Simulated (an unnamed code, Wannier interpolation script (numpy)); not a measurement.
# Strain and the Hall conductivities of SrHg, part 2 of 2

Aim: follow the Hall conductivities of SrHg as the cell is strained.

unnamed code; PBE, plane waves, spinors with spin–orbit coupling; Wannier interpolation.

So far. Step 7 (Berry-phase sums): On the meshes from coarse to fine the spin Hall component z:xy at 100 K reads -56, -56 and -56 (hbar/e) S/cm. The last step changes it by under 1 %, so at the Fermi energy the sum has settled for this model. Step 8 (Self-consistent run, the unnamed code): The run, held to time reversal, converged; its Fermi energy lies at 10.54 eV on this program's zero.

**9. Overlaps and projections**

Level of this step: PBE plane-wave DFT on spinors with spin-orbit coupling, PAW potentials; Wannier functions (unnamed code).

The Wannier step is made anew for this run.

Trial orbitals: Sr 5s, Sr 5p, Sr 4d, Hg 6s, Hg 6p and Hg 5d (36 spinor functions). The windows are counted from the Fermi energy of the run before: outer to 25.2 eV above it, frozen to 3.0 eV.

Contents of input.yaml:

```yaml
crystal:
  lattice:
    - [3.80570052, 0.0, 0.0]
    - [0.0, 3.80570052, 0.0]
    - [0.0, 0.0, 4.2714]
  atoms:
    - { symbol: Sr, position: [0.5, 0.5, 0.5] }
    - { symbol: Hg, position: [0.0, 0.0, 0.0] }
kpoints:
  mp_grid: { grid: [6, 6, 5] }
scf:
  occupations: { method: fermi_dirac, width: 0.05 }
  n_extra_bands: 24
  max_iter: 120
hamiltonian:
  xc: pbe
magnetization:
  noncollinear: true
  spin_orbit: true
checkpoint:
  read: ck
output:
  wannier:
    kmesh: [4, 4, 3]
    projections:
      - { species: Sr, l: s, shell: 5 }
      - { species: Sr, l: p, shell: 5 }
      - { species: Sr, l: d, shell: 4 }
      - { species: Hg, l: s, shell: 6 }
      - { species: Hg, l: p, shell: 6 }
      - { species: Hg, l: d, shell: 5 }
    seedname: w
    disentanglement: { window: [2.19, 35.79], frozen_window: [2.19, 13.54] }
```

Launch:

```
$ dft run input.yaml --threads 4 --pin off --max-ram 9216MiB --backend cpu --events-out ev --progress --plain --runs-dir out
```

Numbers of over 12 decimals in the logs are rounded to 6 here.

Log:

```text
[...]
Crystal: 2 atoms, lattice volume = 61.864 Å³
Basis set: ecut = 420 eV, 1215 PW (Γ)
Bands: 54, of which v1, the nominal top of the filled ones, is band 30 counted from 1 (29 counted from 0)
Symmetry: 16 space group operations + 16 with time reversal
[...]
k-points: 30 of 180
Projection manifold: j_resolved (fully-relativistic pseudo-atomic orbitals)
[...]
k-point 0: bands = [... 26 lower, 4.3539, 4.3539, 11.9961, 11.9961, 12.0994, 12.0994, 13.1515, 13.1515, ... 20 higher]
  k-point 1: bands = [... 26 lower, 4.3561, 4.3561, 10.3696, 10.3696, 12.0710, 12.0710, 13.6529, 13.6529, ... 20 higher]
  k-point 2: bands = [... 26 lower, 5.2233, 5.2233, 8.2666, 8.2666, 12.0234, 12.0234, 13.1057, 13.1057, ... 20 higher]
  k-point 29: bands = [... 26 lower, 7.8936, 7.8936, 9.4334, 9.4334, 10.0358, 10.0358, 10.2469, 10.2469, ... 20 higher]
[key lines of the parts left out:]
SCF converged after 3 iterations
Magnetization: |M| = 0.0000 μB,  M = (+0.0000, +0.0000, +0.0000) μB
Free energy (F): -17400.019625 eV
Fermi energy:    10.544267 eV
```

The job ended after 9.1 s (4 threads of Intel Xeon Platinum 8375C at 2.90GHz (Ice Lake), shared host; peak memory 0.74 GiB).

The run wrote the overlaps, projections and energies for the next step.

**10. Interpolation on dense meshes**

The script again builds its own model from the overlaps and sums it.

Contents of berry.in:

```
seed = w
model = projections
fermi_energy = 10.54427
temperature = 100
threads = 4
electrons = 14
meshes = 20 20 15  48 48 36  68 68 51
reduce_mesh = true
outer_window = 2.19 35.69
frozen_window = 2.19 13.54
subspace_iterations = 15
spread_steps = 150
start = atomic
broadening = 0.1
bands_file = bands.tsv
path = 0 0 0  0 0.5 0  0.5 0.5 0  0 0 0  0 0 0.5  0 0.5 0.5
check_window = 1.5
```

Launch:

```
$ python berry.py berry.in
```

Log:

```text
Wannier interpolation of Berry-phase quantities

 bands 84, functions 36, k-points 48 (4 4 3), neighbours 6
 states in the outer window: 62 to 66; frozen: 18 to 20
 subspace: Omega_I = 43.0684 A^2 after 15 iterations; least singular value of the projections 7.78e-02; spread descent 147 steps; share on the trial orbitals 0.9902
 total spread 53.6638 A^2
   n      centre (A)                     spread (A^2)
   1    2.1865    1.0397    2.1357     2.0016
   2    1.6043    2.7642    2.1357     2.0014
   3    1.9098    1.9014    3.2917     1.7949
   4    1.8958    1.9038    0.9797     1.7949
   5    1.1265    1.3487    2.1357     1.9906
   6    2.6729    2.4677    2.1357     1.9902
[...]
sums are averaged over 32 operations of the point group (16 with time reversal)
 Fermi level of the model for 14 electrons at 100 K: 10.5057 eV (-39 meV from the typed one)

 bands on the path within 1.5 eV of the Fermi level: miss against the run's own, r.m.s. 39.7 meV, largest 122 meV (350 levels)
 model ready after 13 s

 anomalous Hall conductivity at the Fermi level (S/cm)
   mesh            T = 0: yz          zx          xy    |  T: yz          zx          xy       seconds   points summed
   20   20   15          0.0         0.0         0.0  |         0.0         0.0         0.0       4.4      6000
   48   48   36          0.0         0.0         0.0  |         0.0         0.0         0.0       6.6      9408
   68   68   51          0.0         0.0         0.0  |         0.0         0.0         0.0      12.9     19440
 mesh 20 20 15: spin Hall z:xy x:yz y:zx     -22.6      72.3      15.1; orbital    1084.4     902.6     968.8; Nernst   0.000   0.000   0.000
 mesh 48 48 36: spin Hall z:xy x:yz y:zx     -41.6      68.5       3.8; orbital    1093.5     900.2     973.4; Nernst   0.000   0.000   0.000
 mesh 68 68 51: spin Hall z:xy x:yz y:zx     -42.6      68.4       5.4; orbital    1091.2     899.1     972.9; Nernst   0.000   0.000   0.000
 largest part removed by the averaging on the shifted mesh 20 20 15 (noise of model and mesh): ahc 4, shc 13, ohc 14

 at the Fermi level, T = 100 K: states below 13.998, density of states 1.286 /eV a cell
[...]
plasma energies xx yy zz (eV):    4.282    4.282    4.938
[...]
spin Hall conductivity ((hbar/e) S/cm); rows current, columns field
   x         0.0        0.0        0.0
             0.0        0.0       68.4
             0.0       -5.4        0.0
   y         0.0        0.0      -68.4
             0.0        0.0        0.0
             5.4        0.0        0.0
   z         0.0      -42.6        0.0
            42.6        0.0        0.0
             0.0        0.0        0.0
 orbital (atom-centred) Hall conductivity ((hbar/e) S/cm); rows current, columns field
   x         0.0        0.0        0.0
             0.0        0.0      899.1
             0.0     -972.9        0.0
   y         0.0        0.0     -899.1
             0.0        0.0        0.0
           972.9        0.0        0.0
   z         0.0     1091.2        0.0
         -1091.2        0.0        0.0
             0.0        0.0        0.0
[...]
done after 37 s
```

The job ended after 37 s (4 threads; peak memory 0.34 GiB).

Counting electrons on the dense mesh moves the Fermi energy by -39 meV from the typed one; the mesh and smearing of the self-consistent run and the miss of the model all enter. All sums of the script use the moved value.

The model follows the run's bands within 1.5 eV of the Fermi energy to 40 meV r.m.s. and 122 meV at worst, inside the 50 and 400 meV that were set as limits.

On the meshes from coarse to fine the spin Hall component z:xy at 100 K reads -23, -42 and -43 (hbar/e) S/cm. The last step changes it by about 2 %.

**11. The runs together**

```
                 run  spin Hall conductivity ((hbar/e) S/cm)  miss along the path near the Fermi energy, r.m.s. (eV)  core-minutes
          unstrained                                     -54                                                  0.0180           4.1
volume strain +0.060                                     -56                                                  0.0175           3.6
 axial strain +0.080                                     -43                                                  0.0397           3.6
```

The runs together, line z:xy. Table of spin Hall conductivity, z:xy by shift of the Fermi energy, zero at the neutral filling; values in (hbar/e) S/cm:

| shift of the Fermi energy (eV) | unstrained | volume strain +0.060 | axial strain +0.080 |
| --- | --- | --- | --- |
| -1.4 | 3.10 | 1.50 | 1.60 |
| -1.2 | 23.5 | 3.40 | 22.5 |
| -1.0 | 70.9 | 36.1 | 65.5 |
| -0.8 | 93.7 | 78.8 | 122 |
| -0.6 | -34.8 | 36.7 | 225 |
| -0.4 | -157 | -157 | 93.2 |
| -0.2 | -136 | -146 | 3 |
| 0.0 | -54.5 | -56.3 | -42.6 |
| 0.2 | 126 | 128 | -47.1 |
| 0.4 | 171 | 166 | 27.5 |
| 0.6 | 180 | 172 | 131 |
| 0.8 | 162 | 155 | 142 |
| 1.0 | 102 | 97.1 | 120 |
| 1.2 | 30.7 | 93.3 | 67.2 |
| 1.4 | -12.1 | 23.5 | 67.3 |

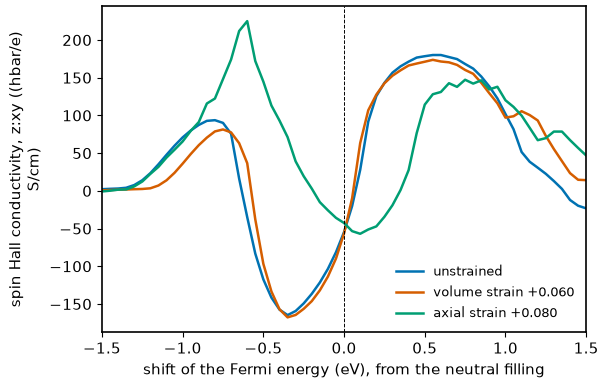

Spin Hall conductivity, z:xy, plotted against shift of the Fermi energy.

The three components z:xy, x:yz and y:zx, in (ħ/e) S/cm:

| run | z:xy | x:yz | y:zx |
| --- | --- | --- | --- |
| unstrained | -54 | -54 | -54 |
| volume strain +0.060 | -56 | -56 | -56 |
| axial strain +0.080 | -43 | 68 | 5 |

**12. Results**

```yaml
spin_hall_conductivity_z_xy_unstrained: -54 (hbar/e) S/cm
spin_hall_conductivity_z_xy_volume_strain_plus_0p060: -56 (hbar/e) S/cm
spin_hall_conductivity_z_xy_axial_strain_plus_0p080: -43 (hbar/e) S/cm
```

What this shows: The component that moves most, x:yz, spans -56 to 68 (ħ/e) S/cm over the 3 runs whose values stand, and z:xy spans -56 to -43. Atoms moved with the cell and were not relaxed. The key l_leaves_out is set in some of the runs alone, so the orbital Hall values in their logs rest on different operators. Axial strain changes the main axis by the stated share at fixed volume. Only the intrinsic part is computed; wherever there are carriers, scattering adds side-jump and skew parts of either sign.

[Logs and program files are shortened in this print: banners, set-up blocks, solver, clock and traceback lines can be left out without a mark of their own.]

[Logs are printed without paths, hosts, clocks, repeated set-up lines and the standing remarks that a program may print on its own settings, such as how far it seeks lower states.]

[Hosts, paths, dates, database ids (printed as entryN), source tags and the programs' standing remarks are cut or masked in the printed files.]

[Where a cell is said to come from a database of computed structures, the database is the Materials Project.]

[Lattice constants of own cells that a recipe calls measured were typed without a cited source.]
